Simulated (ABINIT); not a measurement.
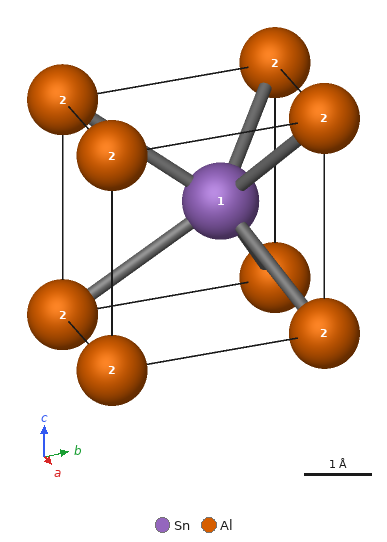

The starting structure (ball-and-stick view of the cell of the calculation, seen slightly off an axis; atoms are numbered from 1 in the order of the input). An atom can appear more than once, as a periodic image. Near neighbours in the periodic cell (some may lie outside the picture): Sn has 6 Al at 2.93 to 2.94 Å and 2 Sn at 3.31 Å; Al has 6 Sn at 2.93 to 2.94 Å.

# AlSn: geometry relaxation (part 1 of 2)

The run: geometry relaxation of AlSn (Pm, 2 atoms in the cell). Method and program: Kohn-Sham DFT of a periodic cell, PBE, JTH PAW PBE v2.0, no spin polarisation (ABINIT 10.8.3).

The structure derives from a Materials Project entry. The geometry was changed: shear strain of -1 %.

## Log
```
.Version 10.8.3 of ABINIT
 Symmetries : space group Pm (#  6); Bravais mP (primitive monocl.)
================================================================================
 Values of the parameters that define the memory need of the present run
     intxc =       0    ionmov =       2      iscf =      17    lmnmax =      18
     lnmax =       6     mgfft =      36  mpssoang =       3    mqgrid =    3001
     natom =       2  nloc_mem =       2    nspden =       1   nspinor =       1
    nsppol =       1      nsym =       2    n1xccc =       1    ntypat =       2
    occopt =       3   xclevel =       2
       mpw =        1702          nfft =       38880          nkpt =          39
 PAW method is used; the additional fine FFT grid is defined by:
   mgfftf=        48    nfftf =     92160
================================================================================
================================================================================

--------------------------------------------------------------------------------
------------- Echo of variables that govern the present computation ------------
--------------------------------------------------------------------------------
 -outvars: echo values of preprocessed input variables --------
            acell      1.0000000000E+00  1.0000000000E+00  1.0000000000E+00 Bohr
              amu      1.18710000E+02  2.69815390E+01
          chkprim           0
      chksymtnons           0
             ecut      2.20000000E+01 Hartree
           enunit           1
           ionmov           2
              ixc          11
         kptrlatt        5    0    0      0    5    0      0    0    5
          kptrlen      3.12451758E+01
            natom           2
            nband          13
            ngfft          36      36      30
          ngfftdg          48      48      40
             nkpt          39
            nstep         100
             nsym           2
            ntime          60
           ntypat           2
           occopt           3
        pawecutdg      4.40000000E+01 Hartree
         pawxcdev           0
           prtden           0
        prtebands           0
           prteig           0
            prtwf           0
            rprim      7.9332698559E+00 -3.9666349300E-02  0.0000000000E+00
                      -4.0009869941E+00  6.8902464047E+00  0.0000000000E+00
                       0.0000000000E+00  0.0000000000E+00  6.2490351660E+00
          spgroup           6
           tolmxf      2.00000000E-04
           tolsym      1.00000000E-06
           tolvrs      1.00000000E-09
           tsmear      1.83746611E-03 Hartree
            typat      1  2
           useylm           1
           xangst     -1.2118887238E-02  2.4237774057E+00  1.6534234989E+00
                       0.0000000000E+00  0.0000000000E+00  0.0000000000E+00
            xcart     -2.2901377831E-02  4.5802754869E+00  3.1245175830E+00
                       0.0000000000E+00  0.0000000000E+00  0.0000000000E+00
             xred      3.3333333330E-01  6.6666666670E-01  5.0000000000E-01
                       0.0000000000E+00  0.0000000000E+00  0.0000000000E+00
            znucl       50.00000   13.00000

================================================================================

 chkinp: Checking input parameters for consistency.

================================================================================
== DATASET  1 ==================================================================

--- !DatasetInfo
iteration_state: {dtset: 1, }
dimensions: {natom: 2, nkpt: 39, mband: 13, nsppol: 1, nspinor: 1, nspden: 1, mpw: 1702, }
cutoff_energies: {ecut:  22.0, pawecutdg:  44.0, }
electrons: {nelect:   1.70000000E+01, charge:   0.00000000E+00, occopt:   3.00000000E+00, tsmear:   1.83746611E-03, }
meta: {optdriver: 0, ionmov: 2, optcell: 0, iscf: 17, paral_kgb: 0, }
...

 Exchange-correlation functional for the present dataset will be:
  GGA: Perdew-Burke-Ernzerhof functional - ixc=11
  J.P.Perdew, K.Burke, M.Ernzerhof, PRL 77, 3865 (1996)

 Real(R)+Recip(G) space primitive vectors, cartesian coordinates (Bohr,Bohr^-1):
 R(1)=  7.9332699 -0.0396663  0.0000000  G(1)=  0.1264185  0.0734079  0.0000000
 R(2)= -4.0009870  6.8902464  0.0000000  G(2)=  0.0007278  0.1455553  0.0000000
 R(3)=  0.0000000  0.0000000  6.2490352  G(3)=  0.0000000  0.0000000  0.1600247
 Unit cell volume ucvol=  3.4059416E+02 bohr^3
 Angles (23,13,12)=  9.00000000E+01  9.00000000E+01  1.20429098E+02 degrees

 Coarse grid specifications (used for wave-functions):

 getcut: wavevector=  0.0000  0.0000  0.0000  ngfft=  36  36  30
         ecut(hartree)=     22.000   => boxcut(ratio)=   2.13994

 Fine grid specifications (used for densities):

 getcut: wavevector=  0.0000  0.0000  0.0000  ngfft=  48  48  40
         ecut(hartree)=     44.000   => boxcut(ratio)=   2.01755

--- Pseudopotential description ------------------------------------------------
- pspini: atom type   1  psp file is ./Sn.GGA_PBE-JTH.xml
 Pseudopotential format is: paw10
 basis_size (lnmax)=  6 (lmn_size= 18), orbitals=   0   0   1   1   2   2
 Spheres core radius: rc_sph= 2.51086398
 Shapefunction is BESSEL type: shapef(r,l)=aa(1,l)*jl(q(1,l)*r)+aa(2,l)*jl(q(2,l)*r)
 Radius for shape functions =  1.40702157
 Compensation charge density is not taken into account in XC energy/potential

- pspini: atom type   2  psp file is ./Al.GGA_PBE-JTH.xml
 Pseudopotential format is: paw10
 basis_size (lnmax)=  4 (lmn_size=  8), orbitals=   0   0   1   1
 Spheres core radius: rc_sph= 1.90363307
 Shapefunction is SIN type: shapef(r)=[sin(pi*r/rshp)/(pi*r/rshp)]**2
 Radius for shape functions =  1.60786206
 Compensation charge density is not taken into account in XC energy/potential

   3.75176236E+02                                ecore*ucvol(ha*bohr**3)
--------------------------------------------------------------------------------

================================================================================

=== [ionmov= 2] Broyden-Fletcher-Goldfarb-Shanno method (forces)
================================================================================

--- Iteration: ( 1/60) Internal Cycle: (1/1)
--------------------------------------------------------------------------------

---SELF-CONSISTENT-FIELD CONVERGENCE--------------------------------------------

--- !BeginCycle
iteration_state: {dtset: 1, itime: 1, icycle: 1, }
solver: {iscf: 17, nstep: 100, nline: 4, wfoptalg: 10, }
tolerances: {tolvrs: 1.00E-09, }
...

     iter   Etot(hartree)      deltaE(h)  residm     nres2
 ETOT  1  -71.756482565958    -7.176E+01 1.777E-01 8.461E-01
 ETOT  2  -71.800917186745    -4.443E-02 6.162E-03 2.146E-01
 ETOT  3  -71.800763360909     1.538E-04 3.585E-03 4.638E-02
 ETOT  4  -71.800722285965     4.107E-05 3.078E-03 1.373E-03
 ETOT  5  -71.800724977741    -2.692E-06 1.464E-03 1.061E-04
 ETOT  6  -71.800725748540    -7.708E-07 8.465E-04 7.408E-06
 ETOT  7  -71.800725803492    -5.495E-08 3.084E-04 3.657E-07
 ETOT  8  -71.800725808352    -4.860E-09 4.295E-04 8.958E-09
 ETOT  9  -71.800725808382    -3.007E-11 2.600E-04 6.332E-10

 At SCF step    9       nres2   =  6.33E-10 < tolvrs=  1.00E-09 =>converged.

 Cartesian components of stress tensor (hartree/bohr^3)
  sigma(1 1)=  1.26922167E-06  sigma(3 2)=  0.00000000E+00
  sigma(2 2)=  1.24664459E-06  sigma(3 1)=  0.00000000E+00
  sigma(3 3)=  2.70170432E-05  sigma(2 1)= -1.40951344E-05

--- !ResultsGS
iteration_state: {dtset: 1, itime: 1, icycle: 1, }
comment   : Summary of ground state results
lattice_vectors:
- [  7.9332699,  -0.0396663,   0.0000000, ]
- [ -4.0009870,   6.8902464,   0.0000000, ]
- [  0.0000000,   0.0000000,   6.2490352, ]
lattice_lengths: [   7.93337,    7.96765,    6.24904, ]
lattice_angles: [ 90.000,  90.000, 120.429, ] # degrees, (23, 13, 12)
lattice_volume:   3.4059416E+02
convergence: {deltae: -3.007E-11, res2:  6.332E-10, residm:  2.600E-04, diffor: null, }
etotal    :  -7.18007258E+01
entropy   :   0.00000000E+00
fermie    :   2.13583544E-01
cartesian_stress_tensor: # hartree/bohr^3
- [  1.26922167E-06,  -1.40951344E-05,   0.00000000E+00, ]
- [ -1.40951344E-05,   1.24664459E-06,   0.00000000E+00, ]
- [  0.00000000E+00,   0.00000000E+00,   2.70170432E-05, ]
pressure_GPa:  -2.8963E-01
xred      :
- [  3.3333E-01,   6.6667E-01,   5.0000E-01, Sn]
- [  0.0000E+00,   0.0000E+00,   0.0000E+00, Al]
cartesian_forces: # hartree/bohr
- [ -5.66573186E-04,  -1.22169107E-05,  -0.00000000E+00, ]
- [  5.66573186E-04,   1.22169107E-05,  -0.00000000E+00, ]
force_length_stats: {min:   5.66704886E-04, max:   5.66704886E-04, mean:   5.66704886E-04, }
...

 Integrated electronic density in atomic spheres:
 ------------------------------------------------
 Atom  Sphere_radius  Integrated_density
    1        2.51086         11.93933820
    2        1.90363          0.70194568

---OUTPUT-----------------------------------------------------------------------

 Cartesian coordinates (xcart) [bohr]
 -2.29013778311408E-02  4.58027548693100E+00  3.12451758300000E+00
  0.00000000000000E+00  0.00000000000000E+00  0.00000000000000E+00
 Reduced coordinates (xred)
  3.33333333300000E-01  6.66666666700000E-01  5.00000000000000E-01
  0.00000000000000E+00  0.00000000000000E+00  0.00000000000000E+00
 Cartesian forces (fcart) [Ha/bohr]; max,rms= 5.66573E-04 3.27187E-04 (free atoms)
 -5.66573185540392E-04 -1.22169107155097E-05 -0.00000000000000E+00
  5.66573185540392E-04  1.22169107155097E-05 -0.00000000000000E+00
 Gradient of E wrt nuclear positions in reduced coordinates (gred)
  4.49429337376102E-03 -2.18267442141883E-03  0.00000000000000E+00
 -4.49429337376102E-03  2.18267442141883E-03 -0.00000000000000E+00
 Total energy (etotal) [Ha]= -7.18007258083818E+01

--- Iteration: ( 2/60) Internal Cycle: (1/1)
--------------------------------------------------------------------------------

---SELF-CONSISTENT-FIELD CONVERGENCE--------------------------------------------

--- !BeginCycle
iteration_state: {dtset: 1, itime: 2, icycle: 1, }
solver: {iscf: 17, nstep: 100, nline: 4, wfoptalg: 10, }
tolerances: {tolvrs: 1.00E-09, }
...

     iter   Etot(hartree)      deltaE(h)  residm     nres2
 ETOT  1  -71.800726674732    -7.180E+01 1.722E-04 2.213E-04
 ETOT  2  -71.800726406572     2.682E-07 9.435E-05 6.842E-06
 ETOT  3  -71.800726420259    -1.369E-08 9.880E-05 8.181E-07
 ETOT  4  -71.800726422247    -1.988E-09 4.582E-05 1.514E-08
 ETOT  5  -71.800726422240     6.565E-12 4.608E-05 4.756E-10

 At SCF step    5       nres2   =  4.76E-10 < tolvrs=  1.00E-09 =>converged.

 Cartesian components of stress tensor (hartree/bohr^3)
  sigma(1 1)=  1.32608258E-06  sigma(3 2)=  0.00000000E+00
  sigma(2 2)=  1.28221615E-06  sigma(3 1)=  0.00000000E+00
  sigma(3 3)=  2.70391687E-05  sigma(2 1)= -1.39080676E-05
```

Time and hardware: the PBE relaxation behind this (2 atoms in its input) took 64 s on one thread of Arm Neoverse V1. Launch command: `abinit run.abi > log 2>&1`. The host was shared, so the time is rough.
